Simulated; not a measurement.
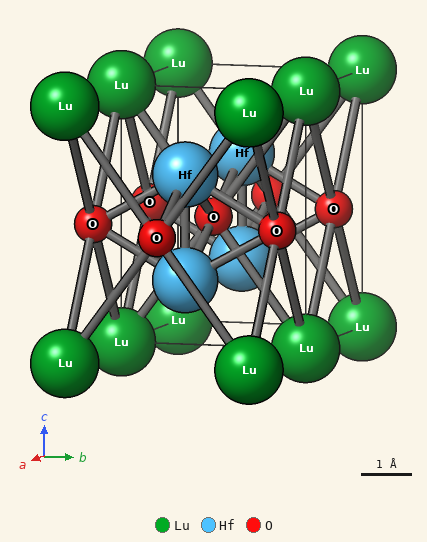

**Figure 1.** The input geometry (ball-and-stick view of the cell of the calculation, repeated 2 × 1 × 1, seen slightly off an axis).

## LuHf2O2: single-point calculation

The run: single-point calculation of LuHf2O2 (P4/mmm, 5 atoms in the cell). Method and program: DFT PBE, scalar-relativistic, plane waves, PAW, no spin polarisation.

The structure was made by a generator, so it may or may not be a known phase. Figures and captions count atoms from 1; the log counts them from 0 in places.

Input file:
```yaml
crystal:
  lattice:
    - [3.90277937, 0.0, 0.0]
    - [0.0, 3.90277937, 0.0]
    - [0.0, 0.0, 5.24421565]
  atoms:
    - { symbol: Lu, position: [0.0, 0.0, 0.0] }
    - { symbol: Hf, position: [0.5, 0.5, 0.70531934] }
    - { symbol: Hf, position: [0.5, 0.5, 0.29468066] }
    - { symbol: O, position: [0.5, 0.0, 0.5] }
    - { symbol: O, position: [0.0, 0.5, 0.5] }
basis:
  ecutwfc: 420
kpoints:
  mp_grid: { grid: [4, 4, 4] }
hamiltonian:
  xc: pbe
scf:
  occupations: { method: gaussian, width: 0.1 }
  lower_state_search: "off"
output:
  forces: true
  stress: true
  eigenvalues: true
```

Machine: 1 thread of Intel Xeon @ 2.50GHz (Skylake/Cascade Lake), 128 GiB of memory available, shared host.

Launch command:
```bash
dft run input.yaml --threads 1 --pin off --max-ram 2560MiB --backend cpu --events-out ev --progress --plain --runs-dir out
```

Log:
```
Engine: dft, x86_64-unknown-linux-gnu
Pseudopotentials: kind: paw
Pseudopotential: Lu, paw, valence charge 25, recommended cutoff 420 eV (normal), Lu.paw
Pseudopotential: Hf, paw, valence charge 26, recommended cutoff 420 eV (normal), Hf.paw
Pseudopotential: O, paw, valence charge 6, recommended cutoff 420 eV (normal), O.paw
Functional definition: PBE
  parameter kappa = 0.804
  parameter beta = 0.06672455060314922
  exchange = pbe_x(kappa = kappa, mu = beta*pi^2/3)
  correlation = pbe_c(beta = beta)
Crystal: 5 atoms, lattice volume = 79.878 Å³
Basis set: ecut = 420 eV, 1561 PW (Γ), exchange–correlation on 54×54×72 points (8 copies of the dense FFT grid, shifted against one another)
Bands: 54, of which v1, the nominal top of the filled ones, is band 45 counted from 1 (44 counted from 0)
Symmetry: 16 space group operations
Space group: P4/mmm (ITA 123), of the structure as read, at distance tolerance 4.3e-5 Å
k-points: 18 of 64
Non-local potential: Lu, projectors of the file, l = 0: 3, l = 1: 2, l = 2: 2, l = 3: 3
Non-local potential: Hf, projectors of the file, l = 0: 3, l = 1: 2, l = 2: 2, l = 3: 3
Non-local potential: O, projectors of the file, l = 0: 2, l = 1: 2, l = 2: 1
PAW form: soft (Blöchl's): semilocal exchange-correlation on the pseudo side does not see the compensation charge
PAW one-centre angular grid: Lu, 590 points (default); XC on 64 Gauss nodes
PAW one-centre angular grid: Hf, 590 points (default); XC on 64 Gauss nodes
PAW one-centre angular grid: O, 110 points (default); XC on 64 Gauss nodes
Initial density: superposition of atomic densities (neutral atoms: chi_scale 0, normalization atom), corrected by the library's trained network
Initial wavefunctions: pseudopotential atomic-orbital guess
Functional: x = pbe(κ = 0.804, μ = 0.2195149727645171), c = pbe(β = 0.06672455060314922)
SCF iter   1: F=—  HF=-47308.035339 eV  |F-HF|=—  |Δ(HF+E_count)|=         —  Δρ=1.21e-2  dr2=9.54e-2  ethr=1.77e-3  ⟨swp⟩=5.6  Hψ=4147  notcnv=0
preconditioner: auto → LDOS  [metal: Δε(μ)=0.048 eV  Ē_g=16.071 eV  σ=0.100 eV  W_gap=0.27  n_scr=28 (ndim 8)  ℏωp=37.9 eV  f_vac=0.032  D(μ)=6.22/eV (n_scr^D=66)  β→1.0]
SCF iter   2: F=—  HF=-47308.014156 eV  |F-HF|=—  |Δ(HF+E_count)|=   2.12e-2  Δρ=6.43e-3  dr2=3.11e-2  ethr=1.07e-4  ⟨swp⟩=2.9  Hψ=2297  notcnv=0  defer=41
SCF iter   3: F=—  HF=-47308.012019 eV  |F-HF|=—  |Δ(HF+E_count)|=   2.14e-3  Δρ=2.58e-3  dr2=5.93e-3  ethr=3.50e-5  ⟨swp⟩=2.0  Hψ=1788  notcnv=0  defer=41
SCF iter   4: F=—  HF=-47308.011042 eV  |F-HF|=—  |Δ(HF+E_count)|=   9.76e-4  Δρ=1.41e-3  dr2=1.42e-3  ethr=6.67e-6  ⟨swp⟩=2.6  Hψ=1972  notcnv=0  defer=41
SCF iter   5: F=—  HF=-47308.010358 eV  |F-HF|=—  |Δ(HF+E_count)|=   6.84e-4  Δρ=8.35e-4  dr2=8.90e-4  ethr=1.60e-6  ⟨swp⟩=2.9  Hψ=2386  notcnv=0  defer=38
SCF iter   6: F=—  HF=-47308.010237 eV  |F-HF|=—  |Δ(HF+E_count)|=   1.21e-4  Δρ=3.94e-4  dr2=1.91e-4  ethr=1.00e-6  ⟨swp⟩=2.0  Hψ=1603  notcnv=0  defer=38
SCF iter   7: F=—  HF=-47308.010211 eV  |F-HF|=—  |Δ(HF+E_count)|=   2.62e-5  Δρ=1.95e-4  dr2=6.80e-5  ethr=2.15e-7  ⟨swp⟩=2.0  Hψ=1628  notcnv=0  defer=38
SCF iter   8: F=—  HF=-47308.010075 eV  |F-HF|=—  |Δ(HF+E_count)|=   1.35e-4  Δρ=8.74e-5  dr2=9.77e-6  ethr=7.64e-8  ⟨swp⟩=2.7  Hψ=1623  notcnv=0  defer=38
SCF iter   9: F=—  HF=-47308.010075 eV  |F-HF|=—  |Δ(HF+E_count)|=   2.34e-7  Δρ=2.58e-5  dr2=5.36e-7  ethr=1.10e-8  ⟨swp⟩=2.1  Hψ=1403  notcnv=0  defer=38
SCF iter  10: F=-47308.010075 eV  HF=-47308.010075 eV  |F-HF|=4.54e-9  |Δ(HF+E_count)|=   1.71e-8  Δρ=5.55e-6  dr2=2.38e-8  ethr=1.12e-10  ⟨swp⟩=12.4  Hψ=6592  notcnv=0
SCF 1 converged in 10 iterations: F = -47308.010075 eV  dr2 = 2.38e-8
  greatest PAW one-centre occupation: 0.998 electrons in one spin orbital (limit 2), on the Hf atom at site 2 (counted from 0), in its partial waves of l = 3
```

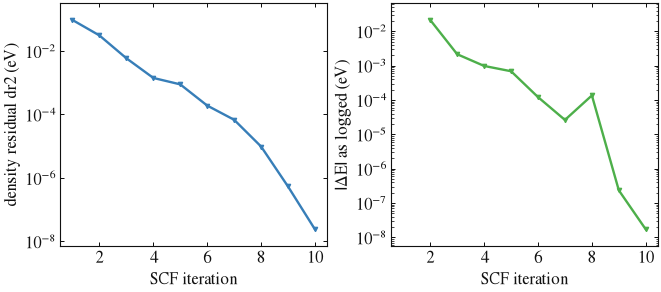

**Figure 2.** Convergence of the self-consistent field: density residual dr2 and size of the energy change against the SCF iteration. The residual falls at every step.

```
SCF converged after 10 iterations
Free energy (F): -47308.010075 eV
Harris-Foulkes:  -47308.010075 eV  (|F-HF|=4.54e-9)
Internal energy: -47307.979584 eV  (E = F + TS)
E sigma→0 (E₀):  -47307.994829 eV
Entropy (-TS):   -0.030491 eV (-6.098 meV/atom)
Fermi energy:    18.307960 eV
--- Per-component energies (eV) ---
  E_band       = 135.111941
  E_kinetic    = 1633.248776
  E_local      = -18147.160146  (includes V_loc(G=0)·N_el)
  E_nonlocal   = -1813.682796
  E_hartree    = 8163.759471
  E_xc         = -970.418916
  E_vxc        = -985.364728  (∫ρ·V_xc dr)
  E_paw        = -21548.462128  (= ΣΔE_a)
  E_vpaw       = 3120.546711  (= ΣTr[D̂ρ^β])
  E_aug_tail   = 0.004844  (compensation charges beyond the density's cutoff)
  E_ewald      = -14625.268688
  E_smearing   = -0.030491  (= −TS)
  E_closure    = 0.000000  (closes the sum)
  Σ components = -47308.010075   (vs F -47308.010075, Δ=0.00e0)
--- Forces (eV/Å), atoms counted from 1 ---
  atom   1  Lu     0.00000000     0.00000000     0.00000000
  atom   2  Hf    -0.00000000     0.00000000    11.06923474
  atom   3  Hf    -0.00000000     0.00000000   -11.06923474
  atom   4  O      0.00000000     0.00000000     0.00000000
  atom   5  O     -0.00000000     0.00000000     0.00000000
  max |Σ_I F_I| component: 8.67e-19 eV/Å
--- Stress (GPa, compression-positive) ---
        0.686434       0.000000       0.000000
        0.000000       0.686434       0.000000
        0.000000       0.000000      53.014222
  P = ⅓ Tr σ = 18.1290 GPa (181.290 kbar)
--- Band table (eV; the first three rows and the last of 18) ---
  k-point 0: bands = ["-44.8263", "-44.0876", "-38.1442", "-15.5669", "-13.5809", "-13.5809", "-12.7976", "-12.7976", "-11.1231", "-9.1135", "-8.7073", "-8.7073", "-1.9940", "-1.3281", "5.4916", "5.4916", "5.5196", "5.6201", "5.6381", "5.6381", "5.6665", "5.6665", "5.6970", "5.7367", "5.7392", "5.8449", "5.8449", "5.8940", "10.9454", "10.9454", "11.3701", "12.1138", "13.0134", "13.0280", "13.0280", "13.0588", "13.1430", "13.1658", "13.1658", "13.3086", "14.3503", "14.3503", "16.4704", "17.2136", "18.0962", "19.6828", "19.6828", "20.3513", "20.3513", "20.4911", "21.1459", "22.0950", "23.2684", "23.4437"]
  k-point 1: bands = ["-44.8206", "-44.0943", "-38.1442", "-15.4777", "-13.5662", "-13.5662", "-12.8154", "-12.8154", "-11.2676", "-9.1200", "-8.7056", "-8.7056", "-1.9701", "-1.3267", "5.4956", "5.4956", "5.5265", "5.6230", "5.6378", "5.6378", "5.6669", "5.6669", "5.7011", "5.7338", "5.7359", "5.8348", "5.8348", "5.8737", "10.8912", "10.9978", "10.9978", "12.0212", "13.0018", "13.0299", "13.0299", "13.0572", "13.0962", "13.1643", "13.1643", "14.3160", "14.3160", "14.3544", "17.2025", "17.8076", "18.3710", "19.8249", "19.8249", "20.3130", "20.5572", "20.5572", "20.5752", "21.3143", "21.8886", "23.9551"]
  k-point 2: bands = ["-44.8147", "-44.1011", "-38.1442", "-15.3827", "-13.5508", "-13.5508", "-12.8339", "-12.8339", "-11.4174", "-9.1262", "-8.7039", "-8.7039", "-1.9463", "-1.3254", "5.4998", "5.4998", "5.5337", "5.6261", "5.6375", "5.6375", "5.6673", "5.6673", "5.7062", "5.7300", "5.7325", "5.8246", "5.8246", "5.8541", "10.5704", "11.0509", "11.0509", "11.9303", "12.9990", "13.0312", "13.0312", "13.0555", "13.0616", "13.1630", "13.1630", "14.2835", "14.2835", "15.4766", "18.1426", "18.6804", "19.1112", "19.2091", "20.0876", "20.0876", "20.4140", "20.6632", "20.6650", "20.6650", "20.7137", "23.1961"]
  k-point 17: bands = ["-44.8118", "-44.0984", "-38.1409", "-15.3441", "-13.7029", "-13.7029", "-12.9049", "-12.9049", "-11.4069", "-9.1086", "-8.7653", "-8.7653", "-1.1383", "-1.1383", "5.4567", "5.5184", "5.5184", "5.5572", "5.6056", "5.6565", "5.6565", "5.6693", "5.6693", "5.7314", "5.7423", "5.8164", "5.8164", "5.8600", "10.9329", "11.0236", "12.2503", "12.9473", "12.9473", "13.0160", "13.0727", "13.0858", "13.1379", "13.1379", "13.3073", "13.3073", "15.3896", "16.6983", "16.7312", "17.3022", "17.3022", "18.2481", "18.2481", "19.5532", "20.9988", "21.1498", "21.1498", "21.4612", "21.9783", "22.0281"]
```

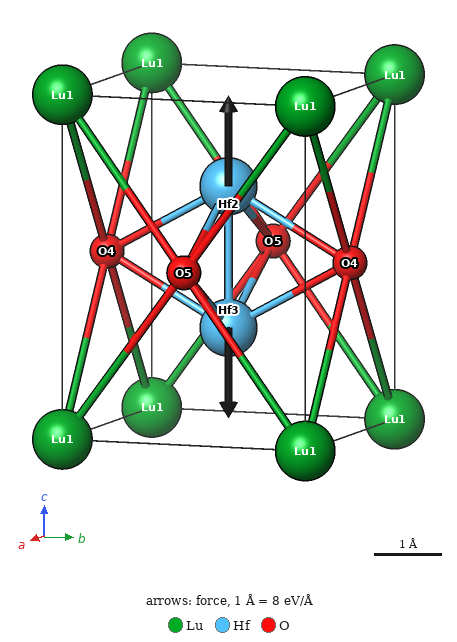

**Figure 3.** Forces on the atoms as black arrows (ball-and-stick view of the cell of the calculation, seen slightly off an axis; atoms are numbered from 1 in the order of the input). The largest act on Hf2, Hf3 (11.07 eV/Å). The geometry is not a stationary point of this energy.

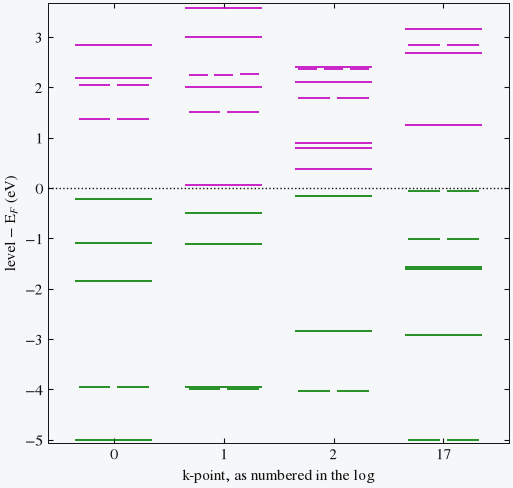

**Figure 4.** Kohn–Sham levels near the Fermi level (dotted) at the few k-points that the log prints; levels within 0.02 eV of each other stand side by side. The system is metallic on the full mesh.

Summary:

- outcome: converged
- space group (tolerance 0.01 Å): P4/mmm (123)
- electrons treated: 89
- free energy: −47308.0101 eV
- Fermi energy: 18.308 eV
- gap on the k-point mesh: none (metallic)
- pressure: 18.13 GPa
- largest force (length of the vector): 11.069 eV/Å
- wall time: 6.7 s
- peak memory: 0.46 GiB

Notes:

Spin–orbit coupling is left out, which matters for Hf. The cell holds an odd number of electrons but the run has no spin polarisation, so it comes out as a metal.
